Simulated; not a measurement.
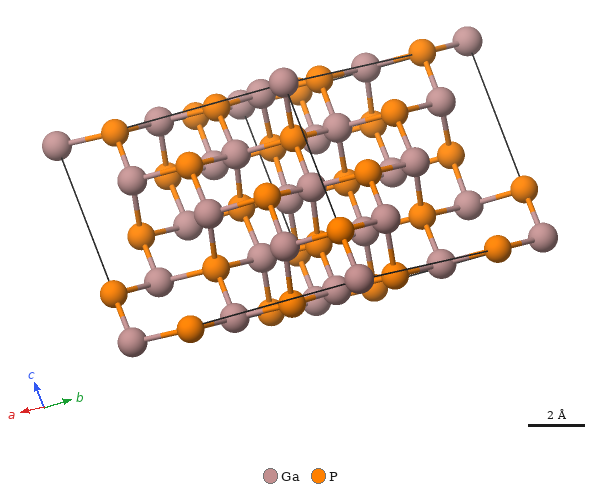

**Figure 1.** The input geometry (ball-and-stick view of the cell of the calculation, seen at an oblique angle). An atom can appear more than once, as a periodic image. Near neighbours in the periodic cell (some may lie outside the picture): Ga has 4 P at 2.19 to 2.46 Å; P has 4 Ga at 2.19 to 2.46 Å.

# GaP: geometry relaxation (part 1 of 3)

- system: GaP (P1, 32 atoms in the cell)
- method: DFT PBEsol, scalar-relativistic, plane waves, PAW, no spin polarisation

The structure derives from a Materials Project entry. It belongs to a series of runs on one base structure; here: the perfect supercell shaken and relaxed.

## Input file
```yaml
crystal:
  lattice:
    - [-5.4384489043, 5.4384489043, -5.4384489043]
    - [-5.4384489043, -5.4384489043, 5.4384489043]
    - [5.4384489043, 5.4384489043, 5.4384489043]
  atoms:
    - { symbol: Ga, position: [0.2520526546, 0.2458608547, 0.4974420062] }
    - { symbol: Ga, position: [0.0075093134, 0.5065457947, 0.4976994423] }
    - { symbol: Ga, position: [-0.0022951164, 0.2447208332, 0.7486519446] }
    - { symbol: Ga, position: [0.7472437748, 0.749506326, 0.4996837149] }
    - { symbol: Ga, position: [0.7481097545, 0.4990095328, 0.7479104217] }
    - { symbol: Ga, position: [0.7468308597, 0.2428370331, -0.0025753874] }
    - { symbol: Ga, position: [0.5002746812, 0.002915518, 0.493677702] }
    - { symbol: Ga, position: [0.5089054012, 0.7537956608, 0.7509806878] }
    - { symbol: Ga, position: [0.5061961534, 0.4994791547, 0.0051942137] }
    - { symbol: Ga, position: [0.5001548092, 0.2480741486, 0.2501336625] }
    - { symbol: Ga, position: [0.2494987277, -0.0008010434, 0.7491979542] }
    - { symbol: Ga, position: [0.2426322807, 0.7480884604, 0.0033957693] }
    - { symbol: Ga, position: [0.2527288747, 0.4991736675, 0.2516639596] }
    - { symbol: Ga, position: [0.0048755857, 0.0037746972, 0.0048689372] }
    - { symbol: Ga, position: [-0.0005746883, 0.7529957308, 0.2492994309] }
    - { symbol: Ga, position: [0.7556631666, 0.0028424529, 0.2584651938] }
    - { symbol: P, position: [0.0059281096, 0.003781003, 0.2506779166] }
    - { symbol: P, position: [0.7496117466, 0.2466006704, 0.2490686766] }
    - { symbol: P, position: [0.7454882097, -0.0052510961, 0.4928690419] }
    - { symbol: P, position: [0.4922968094, 0.4877128934, 0.2408655965] }
    - { symbol: P, position: [0.5048184932, 0.2457317923, 0.5062403279] }
    - { symbol: P, position: [0.5030342688, -0.0002636768, 0.7461329753] }
    - { symbol: P, position: [0.25221149, 0.7531369468, 0.2486096576] }
    - { symbol: P, position: [0.2497461933, 0.5010966641, 0.4992119849] }
    - { symbol: P, position: [0.250290832, 0.2601088328, 0.7533304256] }
    - { symbol: P, position: [0.2523474497, 0.0032332848, -0.0007638493] }
    - { symbol: P, position: [-0.0091540949, 0.7522105939, 0.5027756039] }
    - { symbol: P, position: [0.0023314454, 0.498955416, 0.7445270985] }
    - { symbol: P, position: [0.0044061666, 0.2546144275, -0.0092542386] }
    - { symbol: P, position: [0.7381375188, 0.7457291794, 0.7483705131] }
    - { symbol: P, position: [0.742039604, 0.4888221192, -0.0113570557] }
    - { symbol: P, position: [0.5029636255, 0.7521666814, -0.0029894807] }
basis:
  ecutwfc: 420
  xc_grid: 2
kpoints:
  mp_grid: { grid: [2, 2, 2], shift: [0.5, 0.5, 0.5] }
hamiltonian:
  xc: pbesol
scf:
  occupations: { method: gaussian, width: 0.02 }
output:
  forces: true
  stress: false
  eigenvalues: true
relax:
  adjacent_minimum: "off"
  f_tol: 0.03
  max_steps: 25
```

Hardware: 8 threads of Arm Neoverse V1, 24 GiB of memory available, shared host.

Launched with:
```bash
dft run input.yaml --threads 8 --pin off --max-ram 16384MiB --backend cpu --events-out ev --progress --plain --runs-dir out
```

## Output
```
Engine: dft, aarch64-unknown-linux-gnu
Pseudopotentials: kind: paw
Pseudopotential: Ga, paw, valence charge 13, recommended cutoff 420 eV (normal), Ga.paw
Pseudopotential: P, paw, valence charge 5, recommended cutoff 420 eV (normal), P.paw
Functional definition: PBEsol
  exchange = pbesol_x
  correlation = pbesol_c
Crystal: 32 atoms, lattice volume = 643.406 Å³
Basis set: ecut = 420 eV, 12623 PW (Γ), exchange–correlation on 128×128×128 points (8 copies of the dense FFT grid, shifted against one another)
Bands: 176, of which v1, the nominal top of the filled ones, is band 144 counted from 1 (143 counted from 0)
Symmetry: 1 space group operations
Space group: P1 (ITA 1), of the structure as read, at distance tolerance 8.6e-5 Å
k-points: 4 of 8 (time reversal used)
Non-local potential: Ga, projectors of the file, l = 0: 2, l = 1: 2, l = 2: 3, l = 3: 1
Non-local potential: P, projectors of the file, l = 0: 2, l = 1: 2, l = 2: 2
PAW form: soft (Blöchl's): semilocal exchange-correlation on the pseudo side does not see the compensation charge
PAW frozen core: Ga, regenerated for the run's functional, and the local potential with it (the file was generated under x = pbe(κ = 0.804, μ = 0.2195149727645171), c = pbe(β = 0.06672455060314922))
PAW frozen core: P, regenerated for the run's functional, and the local potential with it (the file was generated under x = pbe(κ = 0.804, μ = 0.2195149727645171), c = pbe(β = 0.06672455060314922))
PAW one-centre angular grid: Ga, 590 points (default); XC on 64 Gauss nodes
PAW one-centre angular grid: P, 110 points (default); XC on 64 Gauss nodes
Initial density: superposition of atomic densities (neutral atoms: chi_scale 0, normalization atom), corrected by the library's trained network
Initial wavefunctions: pseudopotential atomic-orbital guess
Functional: x = pbesol(κ = 0.804, μ = 0.12345679012345678), c = pbesol(β = 0.046)
SCF iter   1: F=—  HF=-71744.099547 eV  |F-HF|=—  |Δ(HF+E_count)|=         —  Δρ=4.75e-3  dr2=2.02e-1  ethr=1.77e-3  ⟨swp⟩=8.0  Hψ=2915  notcnv=0  defer=2
preconditioner: auto → Resta (q_TF=auto, 2.386 Å⁻¹)  ε∞=4.2  [insulator: Δε(μ)=1.939 eV  Ē_g=13.857 eV  σ=0.020 eV  W_gap=1.00  n_scr=140 (ndim 8)  ℏωp=24.8 eV  f_vac=0.012  D(μ)=0.00/eV (n_scr^D=0)  ε∞_Penn≈4.2]
SCF iter   2: F=—  HF=-71744.044999 eV  |F-HF|=—  |Δ(HF+E_count)|=   5.45e-2  Δρ=2.06e-3  dr2=4.49e-2  ethr=7.00e-5  ⟨swp⟩=3.0  Hψ=1407  notcnv=0  defer=96
SCF iter   3: F=—  HF=-71744.036900 eV  |F-HF|=—  |Δ(HF+E_count)|=   8.10e-3  Δρ=5.99e-4  dr2=3.20e-3  ethr=1.56e-5  ⟨swp⟩=2.0  Hψ=896  notcnv=0  defer=96
SCF iter   4: F=—  HF=-71744.036770 eV  |F-HF|=—  |Δ(HF+E_count)|=   1.30e-4  Δρ=3.21e-4  dr2=7.59e-4  ethr=1.11e-6  ⟨swp⟩=2.0  Hψ=1205  notcnv=0  defer=96
SCF iter   5: F=—  HF=-71744.037048 eV  |F-HF|=—  |Δ(HF+E_count)|=   2.78e-4  Δρ=8.35e-5  dr2=6.11e-5  ethr=2.64e-7  ⟨swp⟩=2.0  Hψ=1184  notcnv=0  defer=96
SCF iter   6: F=-71744.037108 eV  HF=-71744.037106 eV  |F-HF|=1.55e-6  |Δ(HF+E_count)|=   5.84e-5  Δρ=1.92e-5  dr2=3.24e-6  ethr=7.81e-9  ⟨swp⟩=12.0  Hψ=3294  notcnv=0
SCF 1 converged in 6 iterations: F = -71744.037108 eV  dr2 = 3.24e-6
  greatest PAW one-centre occupation: 0.994 electrons in one spin orbital (limit 2), on the Ga atom at site 13 (counted from 0), in its partial waves of l = 2
relax step   1: F+E_penalty+E_count = -71744.03710753 eV  Δ(F+E_penalty+E_count) = +0.000e0 eV  max|allowed force component| = 1.466e0 eV/Å  Δτ_max = 0.0000 Å  (6 SCF iters, dr2 threshold 2.25e-5 eV, accepted)
Initial density: handed on by an earlier stage of this run
Initial wavefunctions: those handed on with the density
iter 1 solved again at ethr=3.58e-5 eV; its pass at ethr=3.10e-3 eV (dr2=1.03e-1 eV) is discarded
SCF iter   1: F=—  HF=-71744.797735 eV  |F-HF|=—  |Δ(HF+E_count)|=         —  Δρ=4.95e-3  dr2=1.03e-1  ethr=3.58e-5  ⟨swp⟩=2.0  Hψ=2379  notcnv=0  defer=88
preconditioner: auto → Resta (q_TF=auto, 2.386 Å⁻¹)  ε∞=4.2  [insulator: Δε(μ)=2.125 eV  Ē_g=13.894 eV  σ=0.020 eV  W_gap=1.00  n_scr=140 (ndim 8)  ℏωp=24.8 eV  f_vac=0.004  D(μ)=0.00/eV (n_scr^D=0)  ε∞_Penn≈4.2]
SCF iter   2: F=—  HF=-71744.781492 eV  |F-HF|=—  |Δ(HF+E_count)|=   1.62e-2  Δρ=2.64e-3  dr2=2.66e-2  ethr=3.58e-5  ⟨swp⟩=2.8  Hψ=698  notcnv=0  defer=88
SCF iter   3: F=—  HF=-71744.777771 eV  |F-HF|=—  |Δ(HF+E_count)|=   3.72e-3  Δρ=3.08e-4  dr2=5.03e-4  ethr=9.22e-6  ⟨swp⟩=2.0  Hψ=848  notcnv=0  defer=88
SCF iter   4: F=—  HF=-71744.777788 eV  |F-HF|=—  |Δ(HF+E_count)|=   1.74e-5  Δρ=1.44e-4  dr2=1.08e-4  ethr=1.75e-7  ⟨swp⟩=2.0  Hψ=1192  notcnv=0  defer=88
SCF iter   5: F=-71744.777711 eV  HF=-71744.777712 eV  |F-HF|=4.34e-7  |Δ(HF+E_count)|=   7.64e-5  Δρ=4.15e-5  dr2=1.23e-5  ethr=3.47e-8  ⟨swp⟩=13.0  Hψ=3944  notcnv=0
SCF 2 converged in 5 iterations: F = -71744.777711 eV  dr2 = 1.23e-5
  greatest PAW one-centre occupation: 0.994 electrons in one spin orbital (limit 2), on the Ga atom at site 11 (counted from 0), in its partial waves of l = 2
relax step   2: F+E_penalty+E_count = -71744.77771123 eV  Δ(F+E_penalty+E_count) = -7.406e-1 eV  max|allowed force component| = 5.083e-1 eV/Å  Δτ_max = 0.1059 Å  (5 SCF iters, dr2 threshold 1.00e-4 eV, accepted)
SCF iter   1: F=—  HF=-71744.888466 eV  |F-HF|=—  |Δ(HF+E_count)|=         —  Δρ=2.98e-3  dr2=2.63e-2  ethr=8.54e-5  ⟨swp⟩=5.2  Hψ=1750  notcnv=0  defer=88
preconditioner: auto → Resta (q_TF=auto, 2.386 Å⁻¹)  ε∞=4.2  [insulator: Δε(μ)=2.175 eV  Ē_g=13.900 eV  σ=0.020 eV  W_gap=1.00  n_scr=140 (ndim 8)  ℏωp=24.8 eV  f_vac=0.004  D(μ)=0.00/eV (n_scr^D=0)  ε∞_Penn≈4.2]
SCF iter   2: F=—  HF=-71744.884239 eV  |F-HF|=—  |Δ(HF+E_count)|=   4.23e-3  Δρ=1.48e-3  dr2=5.58e-3  ethr=9.11e-6  ⟨swp⟩=2.2  Hψ=956  notcnv=0  defer=88
SCF iter   3: F=—  HF=-71744.884080 eV  |F-HF|=—  |Δ(HF+E_count)|=   1.59e-4  Δρ=2.04e-4  dr2=1.93e-4  ethr=1.94e-6  ⟨swp⟩=2.2  Hψ=1175  notcnv=0  defer=88
SCF iter   4: F=—  HF=-71744.884084 eV  |F-HF|=—  |Δ(HF+E_count)|=   4.31e-6  Δρ=9.18e-5  dr2=4.17e-5  ethr=6.70e-8  ⟨swp⟩=2.0  Hψ=1192  notcnv=0  defer=88
SCF iter   5: F=-71744.884055 eV  HF=-71744.884056 eV  |F-HF|=5.79e-7  |Δ(HF+E_count)|=   2.83e-5  Δρ=2.48e-5  dr2=3.91e-6  ethr=5.61e-9  ⟨swp⟩=13.8  Hψ=3941  notcnv=0
SCF 3 converged in 5 iterations: F = -71744.884055 eV  dr2 = 3.91e-6
  greatest PAW one-centre occupation: 0.994 electrons in one spin orbital (limit 2), on the Ga atom at site 1 (counted from 0), in its partial waves of l = 2
relax step   3: F+E_penalty+E_count = -71744.88405543 eV  Δ(F+E_penalty+E_count) = -1.063e-1 eV  max|allowed force component| = 5.956e-3 eV/Å  Δτ_max = 0.0534 Å  (5 SCF iters, dr2 threshold 1.62e-5 eV, accepted)
iter 1 solved again at ethr=1.36e-9 eV; its pass at ethr=3.10e-3 eV (dr2=3.91e-6 eV) is discarded
SCF iter   1: F=—  HF=-71744.884044 eV  |F-HF|=—  |Δ(HF+E_count)|=         —  Δρ=2.49e-5  dr2=3.91e-6  ethr=1.36e-9  ⟨swp⟩=1.0  Hψ=1656  notcnv=0
preconditioner: auto → Resta (q_TF=auto, 2.386 Å⁻¹)  ε∞=4.2  [insulator: Δε(μ)=2.176 eV  Ē_g=13.889 eV  σ=0.020 eV  W_gap=1.00  n_scr=140 (ndim 8)  ℏωp=24.8 eV  f_vac=0.005  D(μ)=0.00/eV (n_scr^D=0)  ε∞_Penn≈4.2]
SCF iter   2: F=—  HF=-71744.884056 eV  |F-HF|=—  |Δ(HF+E_count)|=   1.26e-5  Δρ=1.41e-5  dr2=1.45e-6  ethr=1.36e-9  ⟨swp⟩=2.0  Hψ=936  notcnv=0
SCF iter   3: F=—  HF=-71744.884057 eV  |F-HF|=—  |Δ(HF+E_count)|=   5.49e-7  Δρ=7.08e-6  dr2=3.91e-7  ethr=5.03e-10  ⟨swp⟩=2.0  Hψ=998  notcnv=0
SCF iter   4: F=-71744.884057 eV  HF=-71744.884057 eV  |F-HF|=3.80e-9  |Δ(HF+E_count)|=   1.54e-7  Δρ=1.91e-6  dr2=1.94e-8  ethr=3.47e-11  ⟨swp⟩=4.0  Hψ=2918  notcnv=0
SCF 4 converged in 4 iterations: F = -71744.884057 eV  dr2 = 1.94e-8
relax step   4: F+E_penalty+E_count = -71744.88405691 eV  Δ(F+E_penalty+E_count) = -1.486e-6 eV  max|allowed force component| = 6.000e-3 eV/Å  Δτ_max = 0.0000 Å  (4 SCF iters, accepted)
```

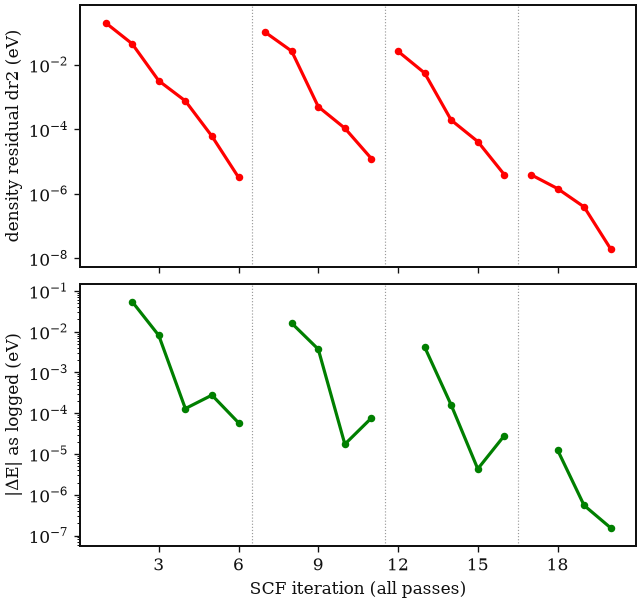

**Figure 2.** Convergence of the self-consistent field: density residual dr2 and size of the energy change against the SCF iteration. The dotted lines part the SCF passes of the relaxation: geometry steps, rejected trials and re-solves on a re-selected basis. The passes take 6, 5, 5 and 4 iterations.

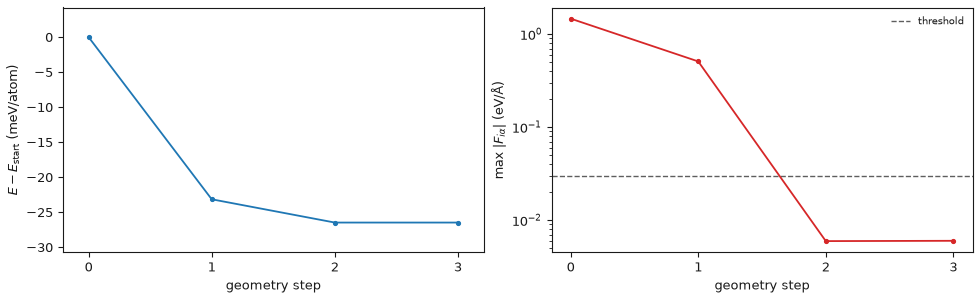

**Figure 3.** Progress of the relaxation, step by step (the first geometry is step 0 here and step 1 in the log).

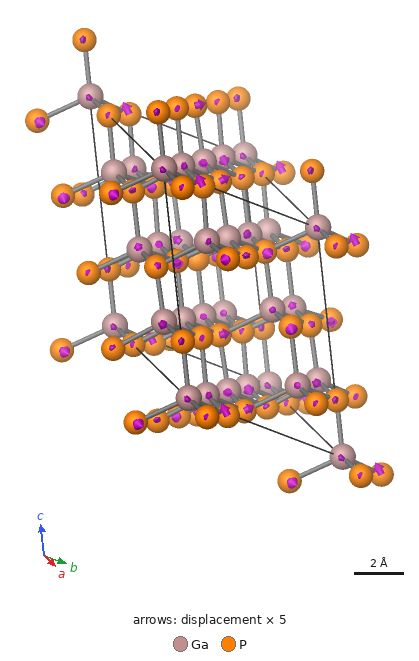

**Figure 4.** The starting structure with the displacements as pink arrows, magnified 5 times (ball-and-stick view of the cell of the calculation, with bonded neighbours outside it, seen slightly off an axis). After 3 geometry steps the energy has fallen by 26.5 meV per atom. The largest force component goes from 1.5 to 0.006 eV/Å. The largest moves, 0.11 Å, are those of P27 and P29. By element the largest moves are P 0.11 Å, Ga 0.09 Å. The cell stays as it was. Among the contacts that change: Ga8–P30 2.194 → 2.354 Å, Ga3–P29 2.230 → 2.355 Å, Ga7–P21 2.236 → 2.354 Å, Ga12–P32 2.461 → 2.355 Å. Among the angles that change: P24–Ga2–P27 115.0° → 109.6°, Ga3–P29–Ga13 114.5° → 109.5°, Ga6–P29–Ga14 104.8° → 109.5°. The space group (tolerance 0.01 Å) goes from P1 (No. 1) to F-43m (No. 216). (Atoms are counted from 1 in the order of the input.)

```
SCF converged after 4 iterations
Free energy (F): -71744.884057 eV
Harris-Foulkes:  -71744.884057 eV  (|F-HF|=3.80e-9)
Internal energy: -71744.884057 eV  (E = F + TS)
E sigma→0 (E₀):  -71744.884057 eV
Fermi energy:    7.501870 eV
--- Per-component energies (eV) ---
  E_band       = -945.188435
  E_kinetic    = 2980.847679
  E_local      = -35157.207427  (includes V_loc(G=0)·N_el)
  E_nonlocal   = 7361.556703
  E_hartree    = 16238.561088
  E_xc         = -2076.215867
  E_vxc        = -1906.082194  (∫ρ·V_xc dr)
  E_paw        = -40058.110327  (= ΣΔE_a)
  E_vpaw       = -6701.424024  (= ΣTr[D̂ρ^β])
  E_aug_tail   = -0.001623  (compensation charges beyond the density's cutoff)
  E_ewald      = -21048.859467
  E_core_change = 14.545182  (= ΣΔE_core)
  E_smearing   = -0.000000  (= −TS)
  E_closure    = 0.000000  (closes the sum)
  Σ components = -71744.884057   (vs F -71744.884057, Δ=0.00e0)
--- Forces (eV/Å), atoms counted from 1 ---
  atom   1  Ga    -0.00387775     0.00182017     0.00139573
  atom   2  Ga     0.00490345     0.00009058     0.00112781
  atom   3  Ga    -0.00158318    -0.00254121    -0.00150394
  atom   4  Ga    -0.00284229     0.00195516     0.00071211
  atom   5  Ga    -0.00231295     0.00058547    -0.00065624
  atom   6  Ga    -0.00567926     0.00335731     0.00119105
  atom   7  Ga     0.00600009     0.00207403    -0.00123210
  atom   8  Ga     0.00258677    -0.00350294     0.00361256
  atom   9  Ga     0.00322117     0.00095008    -0.00002813
  atom  10  Ga     0.00183881     0.00019917     0.00099321
  atom  11  Ga    -0.00135032    -0.00076958    -0.00133550
  atom  12  Ga    -0.00509479     0.00134707     0.00113088
  atom  13  Ga    -0.00025021    -0.00049080    -0.00034606
  atom  14  Ga     0.00414043     0.00002257    -0.00063087
  atom  15  Ga     0.00227744    -0.00023712    -0.00011204
  atom  16  Ga    -0.00257881    -0.00061533    -0.00305552
  atom  17  P      0.00153158     0.00085293    -0.00088968
  atom  18  P      0.00156557    -0.00071160    -0.00158725
  atom  19  P     -0.00025852    -0.00085791     0.00060151
  atom  20  P      0.00030914    -0.00123582     0.00058580
  atom  21  P      0.00113687     0.00070671     0.00045281
  atom  22  P     -0.00013630     0.00158059     0.00280267
  atom  23  P     -0.00009569    -0.00124329    -0.00022755
  atom  24  P      0.00151630    -0.00180375     0.00105005
  atom  25  P      0.00002132    -0.00022925    -0.00008690
  atom  26  P     -0.00140673    -0.00155666     0.00102152
  atom  27  P      0.00103273     0.00004646    -0.00102355
  atom  28  P     -0.00236758     0.00091536     0.00116643
  atom  29  P     -0.00050779     0.00112007    -0.00064575
  atom  30  P     -0.00019810     0.00006422    -0.00198660
  atom  31  P     -0.00095209    -0.00013977    -0.00025377
  atom  32  P     -0.00058890    -0.00176496    -0.00224574
  max |Σ_I F_I| component: 1.21e-5 eV/Å
--- Band table (eV) ---
  k-point 0: bands = ["-7.5810", "-7.5810", "-7.5810", "-7.5809", "-7.5809", "-7.5809", "-7.5808", "-7.5808", "-7.5808", "-7.5807", "-7.5807", "-7.5807", "-7.5309", "-7.5309", "-7.5308", "-7.5308", "-7.4704", "-7.4704", "-7.4703", "-7.4703", "-7.4703", "-7.4703", "-7.4703", "-7.4702", "-7.4458", "-7.4458", "-7.4458", "-7.4457", "-7.4457", "-7.4457", "-7.4457", "-7.4457", "-7.4456", "-7.4456", "-7.4456", "-7.4456", "-7.4375", "-7.4375", "-7.4375", "-7.4374",
      "-7.4374", "-7.4374", "-7.4374", "-7.4374", "-7.4374", "-7.4373", "-7.4373", "-7.4373", "-7.3990", "-7.3990", "-7.3990", "-7.3989", "-7.3989", "-7.3989", "-7.3989", "-7.3989", "-7.3988", "-7.3988", "-7.3988", "-7.3988", "-7.3822", "-7.3822", "-7.3822", "-7.3822", "-7.3821", "-7.3821", "-7.3820", "-7.3820", "-7.3705", "-7.3705", "-7.3705", "-7.3704", "-7.3704", "-7.3704", "-7.3704", "-7.3704", "-7.3703", "-7.3703", "-7.3703", "-7.3703",
      "-4.7037", "-4.7035", "-4.7032", "-4.7031", "-3.0584", "-3.0583", "-3.0581", "-3.0581", "-3.0579", "-3.0578", "-3.0577", "-3.0576", "-3.0575", "-3.0574", "-3.0573", "-3.0572", "0.8788", "0.8788", "0.8791", "0.8794", "0.8796", "0.8796", "0.8797", "0.8799", "0.8801", "0.8802", "0.8805", "0.8806", "3.1517", "3.1519", "3.1520", "3.1522", "3.7703", "3.7703", "3.7704", "3.7705", "3.7706", "3.7707", "3.7708", "3.7709",
      "3.7709", "3.7710", "3.7712", "3.7713", "5.0065", "5.0066", "5.0067", "5.0068", "5.0070", "5.0071", "5.0071", "5.0072", "5.0073", "5.0075", "5.0076", "5.0076", "6.4024", "6.4025", "6.4026", "6.4027", "6.4028", "6.4028", "6.4030", "6.4031", "9.1740", "9.1741", "9.1742", "9.1744", "9.4283", "9.4284", "9.4285", "9.4287", "9.4288", "9.4288", "9.4290", "9.4292", "9.4293", "9.4294", "9.4295", "9.4298",
      "11.7577", "11.7577", "11.7578", "11.7579", "11.7580", "11.7580", "11.7581", "11.7582", "11.9449", "11.9451", "11.9454", "11.9456", "11.9469", "11.9469", "11.9471", "11.9476"]
```

Timing: the PBEsol relaxation behind this (32 atoms in its input) took 45 s of wall time on 8 threads of Arm Neoverse V1. The machine was shared with other jobs. The program was a development build.
